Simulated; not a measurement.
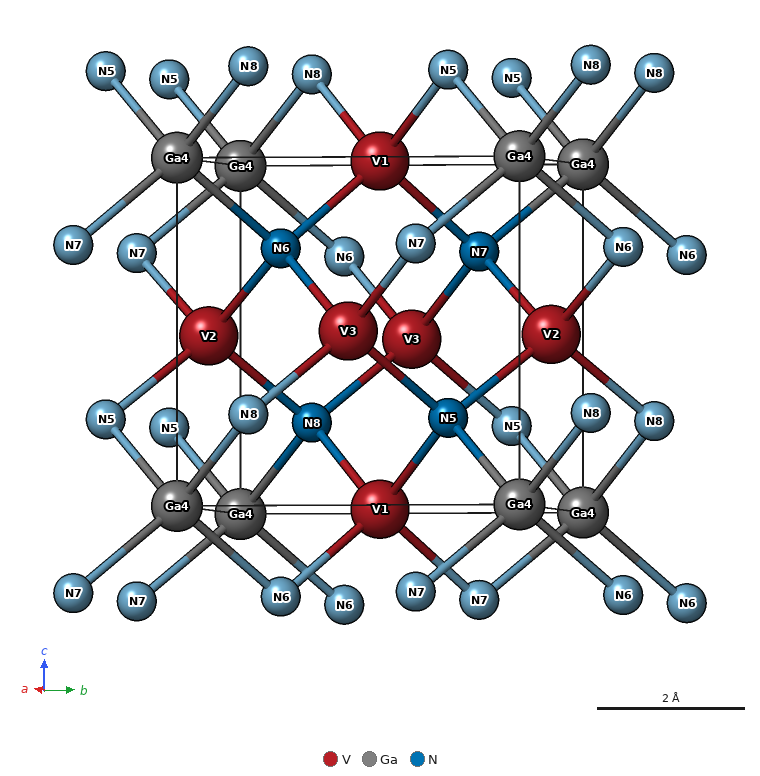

*The structure as given in the input (ball-and-stick view of the cell of the calculation, seen at an oblique angle; neighbours outside the cell are drawn fainter; atoms are numbered from 1 in the order of the input). An atom can appear more than once, as a periodic image.*

# Geometry relaxation, with input and output: V₃GaN₄ (part 1 of 3)

V₃GaN₄ (P-43m, 8 atoms in the cell), computed with DFT r2SCAN, scalar-relativistic, plane waves, PAW, spin-polarised.

The structure was made by swapping elements on the sites of another compound; it need not be a known phase. It belongs to a series of runs on one base structure; here: Al -> V on all its sites, cell and atoms relaxed. Figures and captions count atoms from 1; the log counts them from 0 in places.

The input:
```yaml
crystal:
  lattice:
    - [4.7467400494, 0.0, 0.0]
    - [0.0, 4.7467400494, 0.0]
    - [0.0, 0.0, 4.7467400494]
  atoms:
    - { symbol: V, position: [0.5, 0.5, 0.0], spin: 1.75 }
    - { symbol: V, position: [0.5, 0.0, 0.5], spin: 1.75 }
    - { symbol: V, position: [0.0, 0.5, 0.5], spin: 1.75 }
    - { symbol: Ga, position: [0.0, 0.0, 0.0] }
    - { symbol: "N", position: [0.7444581597, 0.7444581597, 0.2555418403], spin: -0.15 }
    - { symbol: "N", position: [0.7444581597, 0.2555418403, 0.7444581597], spin: -0.15 }
    - { symbol: "N", position: [0.2555418403, 0.7444581597, 0.7444581597], spin: -0.15 }
    - { symbol: "N", position: [0.2555418403, 0.2555418403, 0.2555418403], spin: -0.15 }
basis:
  ecutwfc: 500
kpoints:
  mp_grid: { grid: [4, 4, 4] }
hamiltonian:
  xc: r2scan
scf:
  occupations: { method: gaussian, width: 0.1 }
output:
  forces: true
  stress: true
  eigenvalues: true
  populations: true
magnetization:
  spin_polarized: true
relax:
  adjacent_minimum: "off"
  f_tol: 0.05
  max_steps: 60
  cell: { stress_tol: 0.5 }
```

Hardware: 2 threads of Intel Xeon @ 2.70GHz, 189 GiB of memory available, shared host.

Run as:
```bash
dft run input.yaml --threads 2 --pin off --max-ram 5120MiB --backend cpu --events-out ev --progress --plain --runs-dir out
```

Log:
```
Engine: dft, x86_64-unknown-linux-gnu
Pseudopotentials: kind: paw
Pseudopotential: V, paw, valence charge 13, recommended cutoff 500 eV (meta_gga), V.paw
Pseudopotential: Ga, paw, valence charge 13, recommended cutoff 500 eV (meta_gga), Ga.paw
Pseudopotential: N, paw, valence charge 5, recommended cutoff 500 eV (meta_gga), N.paw
Functional definition: r2SCAN
  parameter k0 = 0.174
  parameter k1 = 0.065
  parameter a1 = 4.9479
  exchange = r2scan_x(k0 = k0, k1 = k1, a1 = a1)
  correlation = r2scan_c
Crystal: 8 atoms, lattice volume = 106.951 Å³
Basis set: ecut = 500 eV, 2721 PW (Γ), exchange–correlation on 144×144×144 points (64 copies of the dense FFT grid, shifted against one another)
Bands: 47, of which v1, the nominal top of the filled ones, is band 36 counted from 1 (35 counted from 0)
Symmetry: 24 space group operations
Space group: P-43m (ITA 215), of the structure as read, at distance tolerance 4.7e-5 Å
Magnetic group: BNS 215.70 (UNI 1572), of the structure as read, at distance tolerance 4.7e-5 Å
k-points: 10 of 64 (time reversal used)
Non-local potential: V, projectors of the file, l = 0: 3, l = 1: 2, l = 2: 3, l = 3: 1
Non-local potential: Ga, projectors of the file, l = 0: 2, l = 1: 2, l = 2: 3, l = 3: 1
Non-local potential: N, projectors of the file, l = 0: 2, l = 1: 2, l = 2: 1
PAW form: soft (Blöchl's): semilocal exchange-correlation on the pseudo side does not see the compensation charge
PAW frozen core: V, regenerated for the run's functional (the file was generated under x = pbe(κ = 0.804, μ = 0.2195149727645171), c = pbe(β = 0.06672455060314922))
PAW frozen core: Ga, regenerated for the run's functional (the file was generated under x = pbe(κ = 0.804, μ = 0.2195149727645171), c = pbe(β = 0.06672455060314922))
PAW frozen core: N, regenerated for the run's functional (the file was generated under x = pbe(κ = 0.804, μ = 0.2195149727645171), c = pbe(β = 0.06672455060314922))
PAW one-centre angular grid: V, 590 points (default); XC on 160 Gauss nodes
PAW one-centre angular grid: Ga, 590 points (default); XC on 160 Gauss nodes
PAW one-centre angular grid: N, 302 points (default); XC on 160 Gauss nodes
Initial density: superposition of atomic densities (chi_scale 0.1, normalization cell, long waves kept (reshape's long-wave potential 0.00 eV rms))
Starting moments: Σ|m| = 5.85 μB on 7 of 8 sites
Initial wavefunctions: pseudopotential atomic-orbital guess
Functional: x = r2scan, c = r2scan; τ floored in thin density (d = 2e-4 eV/Å³)
SCF iter   1: F=—  HF=-14069.286554 eV  |F-HF|=—  |Δ(HF+E_count)|=         —  Δρ=3.76e-2 (↑3.76e-2 ↓2.83e-2)  dr2=5.09e0  dr2_τ=1.02e-1  dr2_m=1.91e-1  M=5.179 μB ∫|m|=6.039 μB  β_m=1.00  ethr=3.10e-3  ⟨swp⟩=5.2  Hψ=2820  notcnv=0
Mixer restart at iter 1: flushing history
preconditioner: auto → Kerker (q_TF=auto, 2.554 Å⁻¹)  [metal: Δε(μ)=0.015 eV  Ē_g=10.265 eV  σ=0.100 eV  W_gap=0.08  n_scr=26 (ndim 8)  ℏωp=24.9 eV  f_vac=0.000  D(μ)=8.40/eV (n_scr^D=92)]
spin=Collinear: Kerker preconditioning applied to the charge; magnetization (m = ρ↑ − ρ↓) channel mixes plain (no charge-response kernel on spin).
SCF iter   2: F=—  HF=-14077.319963 eV  |F-HF|=—  |Δ(HF+E_count)|=    8.03e0  Δρ=2.55e-2 (↑2.55e-2 ↓2.23e-2)  dr2=3.09e0  dr2_τ=1.10e-2  dr2_m=3.58e-2  M=5.635 μB ∫|m|=6.479 μB  β_m=1.00  ethr=3.10e-3  ⟨swp⟩=2.0  Hψ=1239  notcnv=0  defer=65  κ⁻¹=1.0e0(r=1)
SCF iter   3: F=—  HF=-14085.244011 eV  |F-HF|=—  |Δ(HF+E_count)|=    7.92e0  Δρ=1.51e-2 (↑1.44e-2 ↓1.51e-2)  dr2=1.11e0  dr2_τ=4.90e-3  dr2_m=1.71e-2  M=6.000 μB ∫|m|=6.989 μB  β_m=1.00  ethr=3.10e-3  ⟨swp⟩=2.1  Hψ=1395  notcnv=0  defer=65  κ⁻¹=5.7e-2(r=2)
SCF iter   4: F=—  HF=-14085.967841 eV  |F-HF|=—  |Δ(HF+E_count)|=   7.24e-1  Δρ=8.56e-3 (↑7.36e-3 ↓8.56e-3)  dr2=2.53e-1  dr2_τ=2.48e-3  dr2_m=5.52e-3  M=6.000 μB ∫|m|=7.182 μB  β_m=1.00  ethr=1.55e-3  ⟨swp⟩=2.7  Hψ=1548  notcnv=0  defer=61  κ⁻¹=3.5e-2(r=3)
SCF iter   5: F=—  HF=-14085.842475 eV  |F-HF|=—  |Δ(HF+E_count)|=         —  Δρ=5.18e-3 (↑4.80e-3 ↓5.18e-3)  dr2=6.94e-2  dr2_τ=9.08e-4  dr2_m=2.40e-3  M=6.000 μB ∫|m|=7.234 μB  β_m=1.00  ethr=3.51e-4  ⟨swp⟩=2.0  Hψ=1424  notcnv=0  defer=61
Mixer restart at iter 5: flushing history
SCF iter   6: F=—  HF=-14086.046148 eV  |F-HF|=—  |Δ(HF+E_count)|=   2.04e-1  Δρ=3.75e-3 (↑3.69e-3 ↓3.75e-3)  dr2=4.35e-2  dr2_τ=4.50e-4  dr2_m=5.62e-5  M=6.000 μB ∫|m|=7.220 μB  β_m=1.00  ethr=9.64e-5  ⟨swp⟩=1.0  Hψ=980  notcnv=0  defer=61  κ⁻¹=1.0e0(r=1)
SCF iter   7: F=—  HF=-14086.269207 eV  |F-HF|=—  |Δ(HF+E_count)|=   2.23e-1  Δρ=1.42e-3 (↑1.36e-3 ↓1.42e-3)  dr2=7.19e-3  dr2_τ=6.14e-5  dr2_m=7.67e-5  M=6.000 μB ∫|m|=7.192 μB  β_m=1.00  ethr=6.04e-5  ⟨swp⟩=2.1  Hψ=1330  notcnv=0  defer=61  κ⁻¹=6.1e-2(r=2)
SCF iter   8: F=—  HF=-14086.274472 eV  |F-HF|=—  |Δ(HF+E_count)|=   5.27e-3  Δρ=7.65e-4 (↑7.65e-4 ↓6.94e-4)  dr2=2.22e-3  dr2_τ=1.26e-5  dr2_m=1.63e-5  M=6.000 μB ∫|m|=7.192 μB  β_m=1.00  ethr=9.98e-6  ⟨swp⟩=2.1  Hψ=1194  notcnv=0  defer=61  κ⁻¹=7.5e-3(r=3)
SCF iter   9: F=—  HF=-14086.280150 eV  |F-HF|=—  |Δ(HF+E_count)|=   5.68e-3  Δρ=3.39e-4 (↑3.36e-4 ↓3.39e-4)  dr2=5.78e-4  dr2_τ=3.68e-6  dr2_m=1.60e-5  M=6.000 μB ∫|m|=7.214 μB  β_m=1.00  ethr=3.08e-6  ⟨swp⟩=2.0  Hψ=1303  notcnv=0  defer=61  κ⁻¹=1.3e-3(r=4)
SCF iter  10: F=—  HF=-14086.280270 eV  |F-HF|=—  |Δ(HF+E_count)|=   1.20e-4  Δρ=2.49e-4 (↑2.49e-4 ↓1.72e-4)  dr2=1.96e-4  dr2_τ=2.04e-6  dr2_m=6.51e-6  M=6.000 μB ∫|m|=7.214 μB  β_m=1.00  ethr=8.02e-7  ⟨swp⟩=2.0  Hψ=1284  notcnv=0  defer=61  κ⁻¹=5.8e-4(r=5)
SCF iter  11: F=—  HF=-14086.280378 eV  |F-HF|=—  |Δ(HF+E_count)|=   1.09e-4  Δρ=1.02e-4 (↑9.11e-5 ↓1.02e-4)  dr2=2.80e-5  dr2_τ=3.38e-7  dr2_m=1.55e-6  M=6.000 μB ∫|m|=7.204 μB  β_m=1.00  ethr=2.72e-7  ⟨swp⟩=2.0  Hψ=1382  notcnv=0  defer=61  κ⁻¹=1.2e-4(r=6)
SCF iter  12: F=—  HF=-14086.280466 eV  |F-HF|=—  |Δ(HF+E_count)|=   8.76e-5  Δρ=5.36e-5 (↑4.71e-5 ↓5.36e-5)  dr2=7.15e-6  dr2_τ=8.90e-8  dr2_m=4.46e-7  M=6.000 μB ∫|m|=7.204 μB  β_m=1.00  ethr=3.89e-8  ⟨swp⟩=2.0  Hψ=1281  notcnv=0  defer=61  κ⁻¹=6.9e-5(r=7)
SCF iter  13: F=—  HF=-14086.280531 eV  |F-HF|=—  |Δ(HF+E_count)|=   6.51e-5  Δρ=2.05e-5 (↑2.05e-5 ↓2.05e-5)  dr2=2.31e-6  dr2_τ=1.86e-8  dr2_m=4.79e-8  M=6.000 μB ∫|m|=7.207 μB  β_m=1.00  ethr=9.93e-9  ⟨swp⟩=2.0  Hψ=1534  notcnv=0  defer=61  κ⁻¹=9.8e-6(r=8)
SCF iter  14: F=—  HF=-14086.280532 eV  |F-HF|=—  |Δ(HF+E_count)|=   1.39e-6  Δρ=1.59e-5 (↑1.37e-5 ↓1.59e-5)  dr2=7.88e-7  dr2_τ=1.63e-8  dr2_m=1.17e-8  M=6.000 μB ∫|m|=7.207 μB  β_m=1.00  ethr=3.20e-9  ⟨swp⟩=2.4  Hψ=1448  notcnv=0  defer=61  κ⁻¹=3.8e-6(r=8)
SCF iter  15: F=—  HF=-14086.280533 eV  |F-HF|=—  |Δ(HF+E_count)|=   3.79e-7  Δρ=8.60e-6 (↑7.40e-6 ↓8.60e-6)  dr2=2.50e-7  dr2_τ=3.22e-9  dr2_m=4.62e-9  M=6.000 μB ∫|m|=7.207 μB  β_m=1.00  ethr=1.09e-9  ⟨swp⟩=2.0  Hψ=1639  notcnv=0  defer=61  κ⁻¹=1.3e-5(r=8)
SCF iter  16: F=—  HF=-14086.280533 eV  |F-HF|=—  |Δ(HF+E_count)|=   7.19e-8  Δρ=4.66e-6 (↑4.66e-6 ↓4.66e-6)  dr2=5.57e-8  dr2_τ=1.48e-9  dr2_m=3.93e-9  M=6.000 μB ∫|m|=7.207 μB  β_m=1.00  ethr=3.47e-10  ⟨swp⟩=2.0  Hψ=1373  notcnv=0  defer=61  κ⁻¹=6.8e-6(r=8)
SCF iter  17: F=-14086.280533 eV  HF=-14086.280533 eV  |F-HF|=6.73e-9  |Δ(HF+E_count)|=   3.37e-7  Δρ=2.43e-6 (↑2.36e-6 ↓2.43e-6)  dr2=2.64e-8  dr2_τ=3.06e-10  dr2_m=2.20e-10  M=6.000 μB ∫|m|=7.207 μB  ethr=7.74e-11  ⟨swp⟩=7.8  Hψ=3488  notcnv=0
SCF 1 converged in 17 iterations: F = -14086.280533 eV  dr2 = 2.64e-8
  greatest PAW one-centre occupation: 1.002 electrons in one spin orbital (limit 2), on the V atom at site 2 (counted from 0), in its partial waves of l = 1
relax step   1: F+E_penalty+E_count = -14086.28053311 eV  Δ(F+E_penalty+E_count) = +0.000e0 eV  max|allowed force component| = 1.423e-1 eV/Å  Δτ_max = 0.0000 Å  P = -20.759 GPa  Ω = 106.951 Å³  (17 SCF iters, dr2 threshold 1.00e-7 eV, accepted)
Crystal: 8 atoms, lattice volume = 95.900 Å³
Basis set: ecut = 500 eV, 2469 PW (Γ), exchange–correlation on 144×144×144 points (64 copies of the dense FFT grid, shifted against one another)
Initial density: handed on by an earlier stage of this run
Starting moments: Σ|m| = 5.85 μB on 7 of 8 sites; this step starts from the density that it was given
Initial wavefunctions: those handed on with the density
iter 1 solved again at ethr=1.95e-4 eV; its pass at ethr=3.10e-3 eV (dr2=1.41e-1 eV) is discarded
```

Time and hardware: the r2SCAN cell relaxation behind this (8 atoms in its input) took 1.8 min on 2 threads of Intel Xeon at 2.7 GHz. The machine was shared, and the program was a development build.
